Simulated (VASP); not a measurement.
**A VASP study of WC (Qusongite) (r2SCAN): structure first, properties next**

Aim: relax WC (Qusongite) with r2SCAN, compute its properties on that cell and hold them against experiment. The steps: full relaxation (r2SCAN), density, ELF and potential (r2SCAN), bands along the symmetry lines (r2SCAN), total and projected DOS (r2SCAN), zone-centre phonons (r2SCAN), optical spectrum (r2SCAN) and relaxing the atoms (r2SCAN), changed input. Left out of this account: 1 further run (relaxation: it shows nothing beyond the runs told). The start is a cell from a database of measured crystal structures.

Main program and level: VASP 6.6.1; r2SCAN; plane waves and PAW (W, C).

**Measured values to reproduce.**

For WC, hexagonal WC (polycrystalline pellet, spark plasma sintered, 99.996 wt% purity), “Reflectance spectral studies of spark plasma sintered tungsten carbide pellet” (2024, arxiv:2411.15754) gives, by X-ray diffraction: lattice constant a (a of hexagonal cell) 2.906 Å; lattice constant c (c of hexagonal cell) 2.837 Å.

## (1) The starting structure

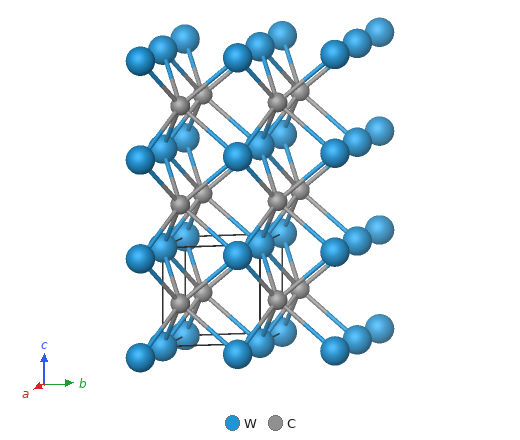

The starting structure, seen slightly off an axis (tungsten blue, carbon grey). 2×2×3 cells are drawn. Bonds to atoms that aren't drawn are left out. Some periodic images of atoms are drawn too.

Structure file:

```
W C
1.0
     2.90650    0.00000    0.00000
    -1.45325    2.51710    0.00000
     0.00000    0.00000    2.83660
W C
1 1
Direct
  0.00000 0.00000 0.00000
  0.66667 0.33333 0.50000
```

## (2) Full relaxation (r2SCAN)

Properties are meant for the cell that this level of theory prefers, so cell and atoms are relaxed first (ISIF = 3) until forces and stress are small; EDIFFG sets the threshold. r2SCAN adds the kinetic-energy density, costs more than a GGA and is run with LASPH.

INCAR reads:

```
SYSTEM = WC
PREC = Accurate
ENCUT = 520
EDIFF = 1E-06
NELM = 100
ISMEAR = 0
SIGMA = 0.05
LREAL = .FALSE.
ALGO = Normal
METAGGA = R2SCAN
LASPH = .TRUE.
NBANDS = 11
LORBIT = 11
LWAVE = .FALSE.
LCHARG = .FALSE.
KPAR = 2
IBRION = 2
NSW = 60
ISIF = 3
EDIFFG = -0.01
```

POSCAR reads:

```
WC
1.0
    2.9065000000      0.0000000000      0.0000000000
   -1.4532500000      2.5171028361      0.0000000000
    0.0000000000      0.0000000000      2.8366000000
W C
1 1
Direct
    0.0000000000      0.0000000000      0.0000000000
    0.6666666667      0.3333333333      0.5000000000
```

KPOINTS reads:

```
Automatic mesh
0
Gamma
9 9 8
0 0 0
```

PAW data sets: W and C (PBE family, release 64).

On the command line:

```console
$ mpirun -np 2 vasp_std
```

The log of the run:

```text
[banner, memory and clock lines left out]
running    2 mpi-ranks, on    1 nodes
 distrk:  each k-point on    1 cores,    2 groups
 distr:  one band on    1 cores,    1 groups

 POSCAR found type information on POSCAR W C
 POSCAR found :  2 types and       2 ions
|                                                                             |
|               ----> ADVICE to this user running VASP <----                  |
|                                                                             |
|     You enforced a specific xc type in the INCAR file but a different       |
|     [... a line on the potential file left out ...]
|     I HOPE YOU KNOW WHAT YOU ARE DOING!                                     |
|                                                                             |

 LDA part: xc-table for (None), standard interpolation
 POSCAR, INCAR and KPOINTS ok, starting setup
 FFT: planning ... GRIDC
 FFT: planning ... GRID_SOFT
 FFT: planning ... GRID
 WAVECAR not read
 entering main loop
       N       E                     dE             d eps       ncg     rms          rms(c)
DAV:   1    -0.147091291993E+02   -0.14709E+02   -0.52250E+03  1320   0.856E+02
DAV:   2    -0.628181807929E+02   -0.48109E+02   -0.45763E+02  1578   0.205E+02
DAV:   3    -0.647821587083E+02   -0.19640E+01   -0.19424E+01  1579   0.346E+01
DAV:   4    -0.647939421974E+02   -0.11783E-01   -0.11780E-01  1470   0.327E+00
DAV:   5    -0.647939948776E+02   -0.52680E-04   -0.52679E-04  1587   0.213E-01    0.313E+01
DAV:   6    -0.616918632711E+02    0.31021E+01   -0.10673E+01  1555   0.202E+01    0.113E+01
DAV:   7    -0.617553795496E+02   -0.63516E-01   -0.50238E-01  1407   0.599E+00    0.821E+00
DAV:   8    -0.617450158259E+02    0.10364E-01   -0.68770E-02  1497   0.199E+00    0.234E+00
DAV:   9    -0.617414742417E+02    0.35416E-02   -0.51012E-03  1467   0.581E-01    0.350E-01
DAV:  10    -0.617416528003E+02   -0.17856E-03   -0.29511E-04  1479   0.139E-01    0.580E-02
DAV:  11    -0.617416442952E+02    0.85051E-05   -0.20456E-05  1528   0.303E-02    0.553E-03
DAV:  12    -0.617416436912E+02    0.60409E-06   -0.19324E-06  1360   0.142E-02
   1 F= -.61741644E+02 E0= -.61741401E+02  d E =-.617416E+02
 curvature:   0.00 expect dE= 0.000E+00 dE for cont linesearch  0.000E+00
 trial: gam= 0.00000 g(F)=  0.165E-49 g(S)=  0.388E-03 ort = 0.000E+00 (trialstep = 0.100E+01)
 search vector abs. value=  0.388E-03
 bond charge predicted
       N       E                     dE             d eps       ncg     rms          rms(c)
DAV:   1    -0.617416477941E+02   -0.34989E-05   -0.15874E-02  1326   0.993E-01    0.232E-01
DAV:   2    -0.617415229754E+02    0.12482E-03   -0.33602E-04  1535   0.153E-01    0.156E-01
DAV:   3    -0.617414769648E+02    0.46011E-04   -0.90495E-05  1529   0.711E-02    0.132E-02
DAV:   4    -0.617414759621E+02    0.10027E-05   -0.53714E-06  1503   0.169E-02    0.425E-03
DAV:   5    -0.617414762136E+02   -0.25150E-06   -0.33436E-07   690   0.508E-03
   2 F= -.61741476E+02 E0= -.61741200E+02  d E =0.167478E-03
[...]
3 F= -.61741707E+02 E0= -.61741454E+02  d E =-.637121E-04
[...]
4 F= -.61741707E+02 E0= -.61741453E+02  d E =-.637772E-04
[...]
5 F= -.61741707E+02 E0= -.61741453E+02  d E =-.635091E-04
[...]
6 F= -.61741698E+02 E0= -.61741433E+02  d E =0.883529E-05
 trial-energy change:    0.000009  1 .order    0.000011   -0.000024    0.000045
 step:   0.3009(harm=  0.3009)  dis= 0.00000  next Energy=   -61.741711 (dE=-0.405E-05)
 bond charge predicted
       N       E                     dE             d eps       ncg     rms          rms(c)
DAV:   1    -0.617417155114E+02   -0.17219E-04   -0.37692E-04  1323   0.155E-01    0.363E-02
DAV:   2    -0.617417135959E+02    0.19155E-05   -0.54095E-06  1604   0.211E-02    0.194E-02
DAV:   3    -0.617417121832E+02    0.14126E-05   -0.11278E-06   838   0.710E-03    0.270E-03
DAV:   4    -0.617417120296E+02    0.15365E-06   -0.15097E-07   660   0.370E-03
   7 F= -.61741712E+02 E0= -.61741454E+02  d E =-.482932E-05
 curvature:  -0.16 expect dE=-0.401E-07 dE for cont linesearch -0.164E-08
 trial: gam=-0.00302 g(F)=  0.687E-47 g(S)=  0.244E-06 ort =-0.542E-06 (trialstep = 0.758E+00)
 search vector abs. value=  0.248E-06
 reached required accuracy - stopping structural energy minimisation
```

Elapsed: 74 s, on 2 MPI ranks of Intel Xeon Platinum 8259CL at 2.50GHz (Skylake/Cascade Lake), shared host; peak memory 0.29 GiB; 2 min of CPU time.

Lines that name or quote the potential files are left out of all logs, and their timing lines are given in words.

From OUTCAR (step 2):

```text
ion  position               nearest neighbor table
   1  0.000  0.000  0.000-   2 2.20   2 2.20   2 2.20   2 2.20   2 2.20   2 2.20
   2  0.667  0.333  0.500-   1 2.20   1 2.20   1 2.20   1 2.20   1 2.20   1 2.20

  LATTYP: Found a hexagonal cell.
 ALAT       =     2.9065000000
 C/A-ratio  =     0.9759504559

 Subroutine GETGRP returns: Found 12 space group operations
 (whereof 12 operations were pure point group operations)

The static configuration has the point symmetry D_3h.

 Found     60 irreducible k-points:

   k-points           NKPTS =     60   k-points in BZ     NKDIM =     60   number of bands    NBANDS=     11

   dimension x,y,z NGX =    24 NGY =   24 NGZ =   24
   dimension x,y,z NGXF=    48 NGYF=   48 NGZF=   48

   ENCUT  =  520.0 eV  38.22 Ry    6.18 a.u.   5.40  5.40  5.27*2*pi/ulx,y,z

   NELECT =      10.0000    total number of electrons

 k-points in reciprocal lattice and weights: Automatic mesh
   0.00000000  0.00000000  0.00000000       0.002
   0.11111111  0.00000000  0.00000000       0.009
   0.22222222  0.00000000  0.00000000       0.009
   0.33333333  0.00000000  0.00000000       0.009
   0.44444444  0.00000000  0.00000000       0.009
   0.11111111  0.11111111  0.00000000       0.009
   0.22222222  0.11111111  0.00000000       0.019
   0.33333333  0.11111111  0.00000000       0.019
   0.44444444  0.11111111  0.00000000       0.009
[...]
0.33333333  0.22222222  0.50000000       0.019
   0.33333333  0.33333333  0.50000000       0.003

 average (electrostatic) potential at core
       1 -43.0394       2 -48.1534

 E-fermi :   8.1406

 k-point     1 :       0.0000    0.0000    0.0000
  band No.  band energies     occupation
      1      -7.0616      2.00000
      2       3.6867      2.00000
      3       4.6803      2.00000
      4       4.6803      2.00000
      5       8.3243      0.00000
      6      11.5045      0.00000
      7      11.5045      0.00000
      8      14.1400      0.00000
      9      14.1400      0.00000
    ...

 k-point     2 :       0.1111    0.0000    0.0000
  band No.  band energies     occupation
      1      -6.7476      2.00000
      2       3.6957      2.00000
      3       4.3408      2.00000
      4       4.9900      2.00000
      5       7.4341      2.00000
      6      11.3888      0.00000
      7      12.5064      0.00000
      8      13.4877      0.00000
      9      13.9072      0.00000
     10      16.0438      0.00000
    ...

 k-point     3 :       0.2222    0.0000    0.0000
  band No.  band energies     occupation
      1      -5.8927      2.00000
      2       2.7209      2.00000
      3       4.6685      2.00000
      4       5.8208      2.00000
      5       6.0816      2.00000
      6      11.1080      0.00000
      7      12.3265      0.00000
      8      13.4144      0.00000
      9      14.0456      0.00000
     10      17.8331      0.00000
    ...

  Total       -0.0022138     -0.0022138      0.0005661      0.0000000     -0.0000000      0.0000000
  in kB       -0.1707424     -0.1707424      0.0436572      0.0000000     -0.0000000      0.0000000
  external PRESSURE =      -0.0992759 kB  Pullay stress =       0.0000000 kB

  energy-cutoff  :      520.00
  volume of cell :       20.77
      direct lattice vectors                 reciprocal lattice vectors
     2.908739777  0.000000000  0.000000000     0.343791496  0.198488113  0.000000000
    -1.454369889  2.519042540 -0.000000000    -0.000000000  0.396976226 -0.000000000
    -0.000000000  0.000000000  2.835140891    -0.000000000  0.000000000  0.352716157

 POSITION                                       TOTAL-FORCE (eV/Angst)
 -----------------------------------------------------------------------------------
     -0.00000      0.00000     -0.00000        -0.000000      0.000000     -0.000000
      1.45437      0.83968      1.41757         0.000000     -0.000000      0.000000
 -----------------------------------------------------------------------------------
    total drift:                                0.000000     -0.000000      0.000000

  FREE ENERGIE OF THE ION-ELECTRON SYSTEM (eV)
  ---------------------------------------------------
  free  energy   TOTEN  =       -61.7417120296 eV

  energy  without entropy=      -61.7411957243  energy(sigma->0) =      -61.74145388

 reached required accuracy - stopping structural energy minimisation

 total charge
# of ion       s       p       d       tot
------------------------------------------
    1        0.613   0.892   4.370   5.875
    2        0.872   1.563   0.000   2.435
--------------------------------------------------
tot          1.486   2.454   4.370   8.310

[... 3 further parts left out ...]
```

CONTCAR:

```
WC
   1.00000000000000
     2.9087397770316867    0.0000000000000000    0.0000000000000000
    -1.4543698885158434    2.5190425399082548   -0.0000000000000000
    -0.0000000000000000    0.0000000000000000    2.8351408906194080
  W               C
     1     1
Direct
     0.0000000000000000    0.0000000000000000    0.0000000000000000
     0.6666666667000030    0.3333333332999970    0.5000000000000000
```

The k-mesh is coarse for a metal. The PAW data sets were made with PBE, which is usual practice but a small mismatch for other functionals. The data set W keeps the semicore shell frozen, which is cheaper and a little less accurate. The run keeps the 12 symmetry operations of its start, so it cannot find a distortion of lower symmetry.

Little changed from the start: no atom moved by 0.005 Å and no cell edge by 0.1 %.

This step gave:

```
electrons                       : 10
bands                           : 11
irreducible k-points            : 60
symmetry operations             : 12
free energy (TOTEN)             : -61.7417 eV
energy at zero smearing         : -61.7415 eV
Fermi energy                    : 8.141 eV
pressure                        : -0.009928 GPa
metallic                        : yes
SCF cycles over all ionic steps : 32
```

It ends with forces that vanish by symmetry and a pressure of -0.01 GPa. The volume lies +0.1 % from that of the database's start.

## (3) Density, ELF and potential (r2SCAN)

The relaxed cell gets a fresh self-consistent run, on a basis set for its own volume, to fix the density and to check the remaining stress.

INCAR, as its differences from that of step 2:

```diff
@@ -14,7 +14,5 @@
 LWAVE = .FALSE.
-LCHARG = .FALSE.
-KPAR = 2
-IBRION = 2
-NSW = 60
-ISIF = 3
-EDIFFG = -0.01
+LCHARG = .TRUE.
+ISIF = 2
+LELF = .TRUE.
+LVHAR = .TRUE.
```

POSCAR reads:

```
WC
1.0
    2.9087397770      0.0000000000      0.0000000000
   -1.4543698885      2.5190425399      0.0000000000
    0.0000000000      0.0000000000      2.8351408906
W C
1 1
Direct
    0.0000000000      0.0000000000      0.0000000000
    0.6666666667      0.3333333333      0.5000000000
```

KPOINTS is that of step 2.

On the command line:

```console
$ mpirun -np 2 vasp_std
```

The log of the run:

```text
[banner, memory and clock lines left out]
running    2 mpi-ranks, on    1 nodes
 distrk:  each k-point on    2 cores,    1 groups
 distr:  one band on    1 cores,    2 groups

 POSCAR found type information on POSCAR W C
 POSCAR found :  2 types and       2 ions
 [... a notice as in an earlier step ...]

 LDA part: xc-table for (None), standard interpolation
|                                                                             |
|           W    W    AA    RRRRR   N    N  II  N    N   GGGG   !!!           |
|           W    W   A  A   R    R  NN   N  II  NN   N  G    G  !!!           |
|           W    W  A    A  R    R  N N  N  II  N N  N  G       !!!           |
|           W WW W  AAAAAA  RRRRR   N  N N  II  N  N N  G  GGG   !            |
|           WW  WW  A    A  R   R   N   NN  II  N   NN  G    G                |
|           W    W  A    A  R    R  N    N  II  N    N   GGGG   !!!           |
|                                                                             |
|     The number of bands has been changed from the values supplied in        |
|     The orbitals not found in the WAVECAR file will be initialized with     |
|     random numbers, which is usually adequate. For correlated               |
|     calculations, however, you should redo the groundstate calculation.     |
|     I found NBANDS = 11. Now, NBANDS = 12.                                  |
|                                                                             |

 POSCAR, INCAR and KPOINTS ok, starting setup
 FFT: planning ... GRIDC
 FFT: planning ... GRID_SOFT
 FFT: planning ... GRID
 WAVECAR not read
 entering main loop
       N       E                     dE             d eps       ncg     rms          rms(c)
DAV:   1    -0.154861553841E+02   -0.15486E+02   -0.50978E+03  1440   0.782E+02
DAV:   2    -0.629786576363E+02   -0.47493E+02   -0.44864E+02  1680   0.197E+02
DAV:   3    -0.647871414195E+02   -0.18085E+01   -0.17929E+01  1836   0.313E+01
DAV:   4    -0.647961276315E+02   -0.89862E-02   -0.89853E-02  1584   0.275E+00
DAV:   5    -0.647961661082E+02   -0.38477E-04   -0.38477E-04  1848   0.170E-01    0.313E+01
DAV:   6    -0.616918435261E+02    0.31043E+01   -0.10241E+01  1724   0.185E+01    0.112E+01
DAV:   7    -0.617553281340E+02   -0.63485E-01   -0.50272E-01  1584   0.556E+00    0.820E+00
DAV:   8    -0.617450865215E+02    0.10242E-01   -0.61444E-02  1688   0.182E+00    0.242E+00
DAV:   9    -0.617415403788E+02    0.35461E-02   -0.47228E-03  1676   0.547E-01    0.429E-01
DAV:  10    -0.617417362953E+02   -0.19592E-03   -0.29984E-04  1700   0.130E-01    0.697E-02
DAV:  11    -0.617417254467E+02    0.10849E-04   -0.22803E-05  1744   0.301E-02    0.520E-03
DAV:  12    -0.617417246891E+02    0.75760E-06   -0.17088E-06  1472   0.130E-02
   1 F= -.61741725E+02 E0= -.61741467E+02  d E =-.516125E-03
```

Run time: 25 s. Hardware: 2 MPI ranks; peak memory 0.26 GiB.

Parts of OUTCAR (step 3):

```text
  LATTYP: Found a hexagonal cell.
 ALAT       =     2.9087397770
 C/A-ratio  =     0.9746973287

The static configuration has the point symmetry D_3h.

 Found     60 irreducible k-points:

   k-points           NKPTS =     60   k-points in BZ     NKDIM =     60   number of bands    NBANDS=     12

   ENCUT  =  520.0 eV  38.22 Ry    6.18 a.u.   5.41  5.41  5.27*2*pi/ulx,y,z

   NELECT =      10.0000    total number of electrons

 E-fermi :   8.1406

 k-point     1 :       0.0000    0.0000    0.0000
  band No.  band energies     occupation
      1      -7.0616      2.00000
      2       3.6866      2.00000
      3       4.6802      2.00000
      4       4.6802      2.00000
      5       8.3243      0.00000
      6      11.5044      0.00000
      7      11.5044      0.00000
      8      14.1399      0.00000
      9      14.1399      0.00000
    ...

 k-point     2 :       0.1111   -0.0000    0.0000
  band No.  band energies     occupation
      1      -6.7476      2.00000
      2       3.6956      2.00000
      3       4.3407      2.00000
      4       4.9900      2.00000
      5       7.4340      2.00000
      6      11.3886      0.00000
      7      12.5062      0.00000
      8      13.4876      0.00000
      9      13.9071      0.00000
     10      16.0438      0.00000
    ...

  Total       -0.0016594     -0.0016594      0.0010705      0.0000000      0.0000000      0.0000000
  in kB       -0.1279811     -0.1279811      0.0825623      0.0000000      0.0000000      0.0000000
  external PRESSURE =      -0.0578000 kB  Pullay stress =       0.0000000 kB

  energy-cutoff  :      520.00
  volume of cell :       20.77
      direct lattice vectors                 reciprocal lattice vectors
     2.908739777  0.000000000  0.000000000     0.343791496  0.198488113  0.000000000
    -1.454369889  2.519042540  0.000000000     0.000000000  0.396976226  0.000000000
     0.000000000  0.000000000  2.835140891     0.000000000  0.000000000  0.352716157

 POSITION                                       TOTAL-FORCE (eV/Angst)
 -----------------------------------------------------------------------------------
      0.00000      0.00000      0.00000         0.000000      0.000000      0.000000
      1.45437      0.83968      1.41757        -0.000000      0.000000      0.000000
 -----------------------------------------------------------------------------------
    total drift:                                0.000000     -0.000000      0.000000

  FREE ENERGIE OF THE ION-ELECTRON SYSTEM (eV)
  ---------------------------------------------------
  free  energy   TOTEN  =       -61.7417246891 eV

  energy  without entropy=      -61.7412085637  energy(sigma->0) =      -61.74146663

[... 4 parts as in an earlier step ...]

[... 6 further parts left out ...]
```

This step gave:

```yaml
scf_cycles: 12
bands: 12
pressure: -0.005780 GPa
```

Valence electrons inside each PAW sphere by angular momentum. Sphere charges, by row:

```tsv
atom	s (e)	p (e)	d (e)	tot (e)
W1	0.613	0.892	4.37	5.875
C2	0.872	1.563	0	2.435
```

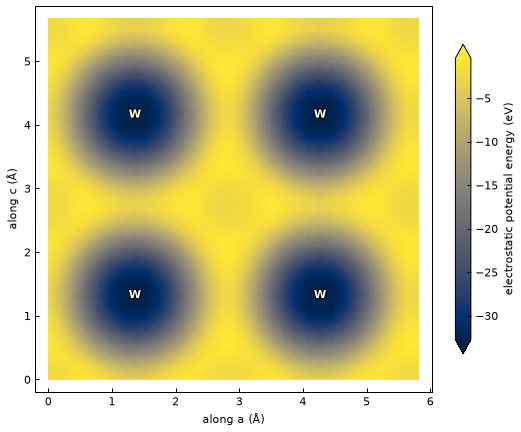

Electrostatic potential energy in the ac plane at fractional y = 0.000, with atoms of W within 0.2 Å of it. With pseudopotentials it is smooth inside the atoms' cores, unlike the true potential. The map starts off the cell's origin, so that atoms lie inside it.

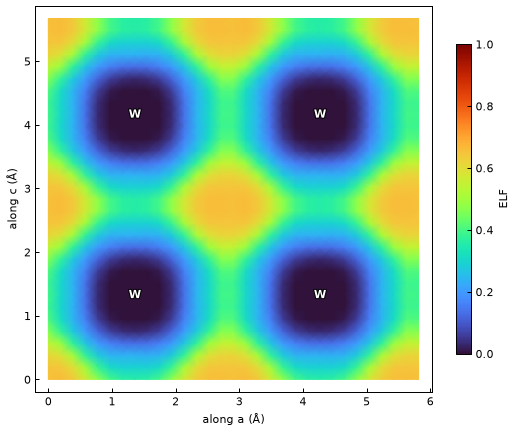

ELF in the ac plane at fractional y = 0.000, with atoms of W within 0.2 Å of it. It is the smooth field of the valence electrons, not physical close to the nuclei. The map starts off the cell's origin, so that atoms lie inside it.

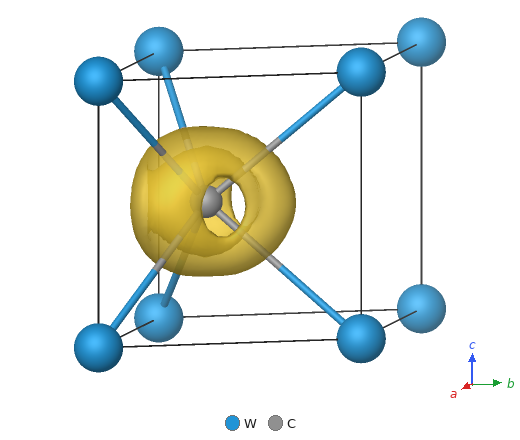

Surface of ELF = 0.74. Bonds to atoms that aren't drawn are left out.

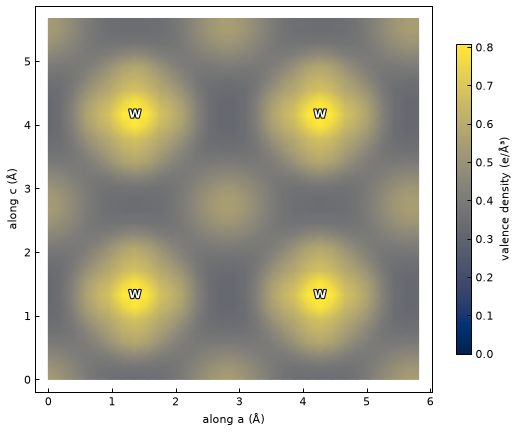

Valence density in the ac plane at fractional y = 0.000, with atoms of W within 0.2 Å of it. It is the smooth field of the valence electrons, not physical close to the nuclei. The map starts off the cell's origin, so that atoms lie inside it.

In this run the pressure is -0.01 GPa, small enough to go on.

(Continued in part 2 of 4.)

[Lines on the potential files, build, host, timing and source positions are cut from VASP's logs without a mark.]

[Logs are printed without paths, hosts, clocks, repeated set-up lines and the standing remarks that a program may print on its own settings, such as how far it seeks lower states.]

[Hosts, paths, dates, database ids (printed as entryN), source tags and the programs' standing remarks are cut or masked in the printed files.]

[A measured line is paired with the nearest computed mode of its activity, which favours agreement.]

[In band tables of VASP the shares of atoms and orbitals are scaled to a sum of 1 inside the atoms' spheres.]
